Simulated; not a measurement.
# One shape, several levels: C4H4N2 (pyrazine)

Aim: a comparison of 6 runs (HF/3-21G, HF/cc-pVDZ, PBE-QIDH/cc-pVDZ, PBE/cc-pVDZ, revPBE/cc-pVDZ, MP2/cc-pVDZ) of C4H4N2 (pyrazine). 

Program for the calculation: unnamed code.

54 further runs of the same task are left out: 54 set aside as unsound or not needed.

**What is known from experiment.**

Pyrazine is a planar aromatic ring with two nitrogen atoms opposite each other, whose lone pairs (n) lie in the ring plane and whose π orbitals extend above and below it.

X-ray absorption of the vapour probes the empty orbitals from the 1s levels. At the carbon K-edge, the ground state has pre-edge peaks at 285.3 eV (1s → 1π*) and 285.8 eV (1s → 2π*), a σ*/Rydberg shoulder near 288.2 eV and a 3π* peak near 289.1 eV [2]. At the nitrogen K-edge, the 1π* and 3π* peaks lie at 398.7 and 402.9 eV [2]. The pre-edge positions come from earlier synchrotron work, to which the energy scale was aligned [2]. The 1π*–3π* separations, 3.8 eV for carbon and 4.2 eV for nitrogen, are unaffected by a uniform offset. A non-relativistic calculation should place the absolute energies too low, by roughly 0.1 eV for carbon and 0.2 eV for nitrogen.

Excitation at 266 nm opens vacancies in the π and n orbitals, giving transient bands assigned with the help of calculated spectra [2]:

- **¹B₂u (ππ*):** C 1s → π at 281.4 eV, seen only in about the first 50 fs [2].
- **¹B₃u (nπ*):** C 1s → π* at 287.2 eV; N 1s → n, 1π* and 3π* near 395.3, 397.6 and 401 eV [2].
- **¹Au (nπ*):** C 1s → π* at 284.2 eV; N 1s → n and 1π* at about 396.4 and 399.5 eV [2].

A carbon 1s → n band centred at 282.2 eV, initially broad, is shared by both nπ* states [2]. These bands belong to moving molecules, so a spectrum computed at one fixed geometry is not their direct counterpart.

The ring mode Q6a in S₁ (¹B₃u) appears as quantum beats in time-resolved photoelectron imaging of a molecular beam. Their Fourier transform gives 560 ± 40 cm⁻¹ for pyrazine-h4 and 550 ± 40 cm⁻¹ for pyrazine-d4, assigned by agreement with the known S₁ frequencies [1]. The difference lies well within the uncertainties and does not determine the isotope shift.

Sources

[1] "Ultrafast Internal Conversion of Aromatic Molecules Studied by Photoelectron Spectroscopy using Sub-20 fs Laser Pulses" (2014, doi:10.3390/molecules19022410)
[2] "Electronic dynamics created at conical intersections and its dephasing in aqueous solution" (2024, doi:10.1038/s41567-024-02703-w)

The runs below aren't set against these values.

**1. Starting point**

The species is C4H4N2 (10 atoms), meant as a singlet with charge 0. As SMILES, `c1cnccn1`. The C1–H7 distance was set to 2.389 Å, away from the relaxed value. At this shape a bond of the SMILES string is far longer than usual.

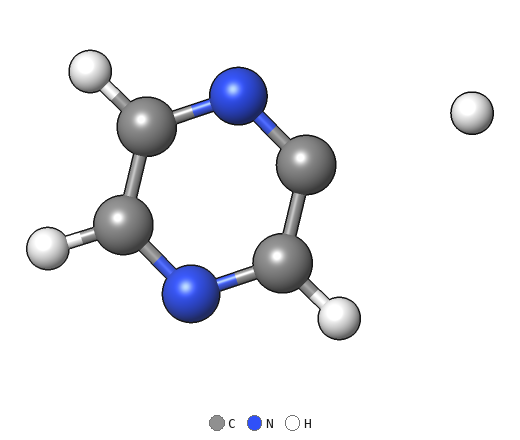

The structure, seen from a chosen angle (carbon grey, nitrogen blue, hydrogen white).

**2. A single-point energy at HF/3-21G (run 1)**

Input file input.yaml:

```yaml
crystal:
  periodic: [false, false, false]
  atoms:
    - {symbol: C, position_ang: [0.026840, -0.005821, -0.019601]}
    - {symbol: C, position_ang: [-0.948360, -0.275221, 0.931199]}
    - {symbol: "N", position_ang: [-1.422360, 0.665779, 1.737299]}
    - {symbol: C, position_ang: [-0.909760, 1.879379, 1.581299]}
    - {symbol: C, position_ang: [0.065440, 2.148779, 0.630599]}
    - {symbol: N, position_ang: [0.539540, 1.207779, -0.175501]}
    - {symbol: H, position_ang: [0.851400, -1.732600, -1.450700]}
    - {symbol: H, position_ang: [-1.355160, -1.276121, 1.042799]}
    - {symbol: H, position_ang: [-1.284560, 2.664279, 2.231799]}
    - {symbol: H, position_ang: [0.472240, 3.149679, 0.518899]}
basis:
  gaussian: {orbitals: 3-21G.json}
accuracy: high
hamiltonian: {xc: hf}
output: {orbitals: {seedname: orbitals}}
```

The basis set 3-21G is read from a file made from the Basis Set Exchange's data (not shown).

Launch:

```
$ dft run input.yaml --threads 1 --pin off --max-ram 3480MiB --events-out events.jsonl --progress --plain --runs-dir runs
```

The log of the run:

```text
Warning: RAYON_NUM_THREADS=1 ignored (pool sized by the plan → 1); use --threads N
Functional definition: HF
  name "HF"
  exchange = exact_x
  correlation = 0
1588 factors; integrals over basis functions are off by at most 3.4e-9 eV
mean field evaluation 1: about -7098.5874 eV, gradient 2.4e1 eV
mean field evaluation 2: about -7099.1642 eV, gradient 2.5e1 eV
mean field evaluation 4: about -7101.2226 eV, gradient 4.9e0 eV
mean field evaluation 8: about -7101.3145 eV, gradient 1.9e-1 eV
mean field evaluation 16: about -7101.3149 eV, gradient 2.8e-8 eV
mean field -7101.31491094 eV, -260.9685095328 hartree, gradient 2.8e-8 eV, S^2 0.000000; 0 other end points of the search recorded, 0 dependent functions left out
reference -7101.31491094 eV, -260.9685095328 hartree; 21, 21 occupied and 41, 41 virtual orbitals, 1588 factors
Total energy: -7101.31491094 eV, -260.9685095328 hartree
```

Run time: 0.78 s. Hardware: 1 thread of Intel Xeon 6975P-C (Granite Rapids), shared host; peak memory 0.16 GiB.

**3. The energy at HF/cc-pVDZ (run 2)**

Changes to input.yaml since step 2:

```diff
@@ -1 +1,4 @@
+basis:
+  gaussian:
+    orbitals: cc-pVDZ
 crystal:
@@ -13,6 +16,7 @@
     - {symbol: H, position_ang: [0.472240, 3.149679, 0.518899]}
-basis:
-  gaussian: {orbitals: 3-21G.json}
+magnetization:
+  spin_polarized: false
+hamiltonian:
+  xc: hf
 accuracy: high
-hamiltonian: {xc: hf}
 output: {orbitals: {seedname: orbitals}}
```

Launch:

```
$ dft run input.yaml --threads 1 --pin off --max-ram 3480MiB --events-out events.jsonl --progress --plain --runs-dir runs
```

The log of the run:

```text
Warning: RAYON_NUM_THREADS=1 ignored (pool sized by the plan → 1); use --threads N
[... 4 set-up lines as earlier in the session ...]
2488 factors; integrals over basis functions are off by at most 3.1e-9 eV
mean field evaluation 1: about -7139.5589 eV, gradient 2.7e1 eV
mean field evaluation 2: about -7139.9048 eV, gradient 2.7e1 eV
mean field evaluation 4: about -7142.4498 eV, gradient 5.5e0 eV
mean field evaluation 8: about -7142.5534 eV, gradient 2.6e-1 eV
mean field evaluation 16: about -7142.5542 eV, gradient 2.4e-8 eV
mean field -7142.55417145 eV, -262.4840244036 hartree, gradient 2.4e-8 eV, S^2 0.000000; 0 other end points of the search recorded, 0 dependent functions left out
reference -7142.55417145 eV, -262.4840244036 hartree; 21, 21 occupied and 83, 83 virtual orbitals, 2488 factors
Total energy: -7142.55417145 eV, -262.4840244036 hartree
```

Wall time 2.7 s (1 thread of Intel Xeon 6975P-C (Granite Rapids), shared host); peak memory 0.34 GiB.

Run 3 isn't shown in full; the table further down has it.

**4. The energy at PBE/cc-pVDZ (run 4)**

Input file run.yaml:

```yaml
crystal:
  periodic: [false, false, false]
  atoms:
    - {symbol: C, position_ang: [0.026840, -0.005821, -0.019601]}
    - {symbol: C, position_ang: [-0.948360, -0.275221, 0.931199]}
    - {symbol: N, position_ang: [-1.422360, 0.665779, 1.737299]}
    - {symbol: C, position_ang: [-0.909760, 1.879379, 1.581299]}
    - {symbol: C, position_ang: [0.065440, 2.148779, 0.630599]}
    - {symbol: N, position_ang: [0.539540, 1.207779, -0.175501]}
    - {symbol: H, position_ang: [0.851400, -1.732600, -1.450700]}
    - {symbol: H, position_ang: [-1.355160, -1.276121, 1.042799]}
    - {symbol: H, position_ang: [-1.284560, 2.664279, 2.231799]}
    - {symbol: H, position_ang: [0.472240, 3.149679, 0.518899]}
basis:
  gaussian:
    orbitals: cc-pVDZ
accuracy: high
hamiltonian:
  xc: {name: PBE}
output:
  orbitals: {seedname: orbitals}
```

Launch:

```
$ dft run run.yaml --threads 1 --pin off --max-ram 3480MiB --events-out events.jsonl --progress --plain --runs-dir runs
```

The log of the run:

```text
Warning: RAYON_NUM_THREADS=1 ignored (pool sized by the plan → 1); use --threads N
Functional definition: PBE
  name "PBE"
  parameter kappa = 0.804
  parameter beta = 0.06672455060314922
  exchange = pbe_x(kappa = kappa, mu = beta*pi^2/3)
  correlation = pbe_c(beta = beta)
2488 factors; integrals over basis functions are off by at most 3.1e-9 eV
mean field evaluation 1: about -7167.6893 eV, gradient 5.8e1 eV
mean field evaluation 2: about -7146.0010 eV, gradient 1.0e2 eV
mean field evaluation 4: about -7176.0080 eV, gradient 3.1e1 eV
mean field evaluation 8: about -7179.8624 eV, gradient 5.1e-1 eV
mean field evaluation 16: about -7179.8526 eV, gradient 1.2e-3 eV
mean field -7179.85262581 eV, -263.8547173196 hartree, gradient 1.8e-8 eV, S^2 0.000000; 0 other end points of the search recorded, 0 dependent functions left out
reference -7179.85262903 eV, -263.8547174378 hartree; 21, 21 occupied and 83, 83 virtual orbitals, 2488 factors
Total energy: -7179.85262903 eV, -263.8547174378 hartree
```

It took 5.4 s on 1 thread of Intel Xeon 6975P-C (Granite Rapids), shared host; peak memory 0.32 GiB.

Run 5 isn't shown in full; the table further down has it.

**5. A single-point energy at MP2/cc-pVDZ (run 6)**

Input file job.yaml:

```yaml
crystal:
  periodic: [false, false, false]
  atoms:
    - symbol: C
      position_ang: [0.026840, -0.005821, -0.019601]
    - symbol: C
      position_ang: [-0.948360, -0.275221, 0.931199]
    - symbol: "N"
      position_ang: [-1.422360, 0.665779, 1.737299]
    - symbol: C
      position_ang: [-0.909760, 1.879379, 1.581299]
    - symbol: C
      position_ang: [0.065440, 2.148779, 0.630599]
    - symbol: N
      position_ang: [0.539540, 1.207779, -0.175501]
    - symbol: H
      position_ang: [0.851400, -1.732600, -1.450700]
    - symbol: H
      position_ang: [-1.355160, -1.276121, 1.042799]
    - symbol: H
      position_ang: [-1.284560, 2.664279, 2.231799]
    - symbol: H
      position_ang: [0.472240, 3.149679, 0.518899]
basis:
  gaussian: {orbitals: cc-pVDZ}
correlation: {method: mp2, frozen_orbitals: {C: 1, H: 0, "N": 1}}
accuracy: high
```

Launch:

```
$ dft run job.yaml --threads 1 --pin off --max-ram 3480MiB --events-out events.jsonl --progress --plain --runs-dir runs
```

The log of the run (excerpt; [...] marks lines left out):

```text
Warning: RAYON_NUM_THREADS=1 ignored (pool sized by the plan → 1); use --threads N
[... 2 set-up lines as earlier in the session ...]
[...]
2488 factors; integrals over basis functions are off by at most 3.1e-9 eV
[...]
mean field -7142.55417145 eV, -262.4840244036 hartree, gradient 2.4e-8 eV, S^2 0.000000; 0 other end points of the search recorded, 0 dependent functions left out; unrestricted orbitals would lower it
unrestricted determinant -7144.85546172 eV, -262.5685952614 hartree, S^2 1.5445
6 core orbitals not correlated: weight in the atoms' cores, before any rotation towards them, 1.000 or more for the frozen orbitals, at most 0.000 for the correlated occupied ones
reference -7142.55417145 eV, -262.4840244036 hartree; 15, 15 occupied and 83, 83 virtual orbitals, 2488 factors
second order -23.80577696 eV of doubles, -0.00000000 eV of singles
Total energy: -7166.35994841 eV, -263.3588705707 hartree
```

Wall time 4.8 s (1 thread of Intel Xeon 6975P-C (Granite Rapids), shared host); peak memory 0.38 GiB.

**6. All runs side by side**

| run | level | frozen core orbitals | energy (Eh) | HOMO energy (eV) | LUMO energy (eV) | HOMO–LUMO gap (eV) | wall time |
| --- | --- | --- | --- | --- | --- | --- | --- |
| 1 | HF/3-21G | – | -260.968510 | -9.14 | 0.20 | 9.35 | 0.78 s |
| 2 | HF/cc-pVDZ | – | -262.484024 | -9.32 | -0.02 | 9.30 | 2.7 s |
| 3 | PBE-QIDH/cc-pVDZ | 6 | -263.729579 | -8.60 | -1.64 | 6.96 | 7.8 s |
| 4 | PBE/cc-pVDZ | – | -263.854717 | -5.73 | -3.78 | 1.95 | 5.4 s |
| 5 | revPBE/cc-pVDZ | – | -264.111164 | -5.70 | -3.76 | 1.95 | 4.8 s |
| 6 | MP2/cc-pVDZ | 6 | -263.358871 | – | – | – | 4.8 s |

**7. What came out**

| quantity | value |
| --- | --- |
| run 6: total energy | -263.35887 Eh |
| run 6: correlation energy (6 core orbitals frozen) | -874.8 mEh |

**Reading.** Over runs 1, 2, 3, 4, 5 the HOMO–LUMO gap runs from 1.95 eV (revPBE/cc-pVDZ) to 9.35 eV (HF/3-21G). The two ends differ in method and basis. Totals of different functionals can't be ranked against each other. In runs 3, 6 the log says that unrestricted orbitals would lower the reference, so the values rest on an unstable closed-shell determinant (other closed-shell runs at this shape may share the fault). In runs 1, 2, 3, 4, 5, 6 a closed-shell determinant meets a far-stretched bond, which it describes badly. All runs together took 26 s, the longest 7.8 s.
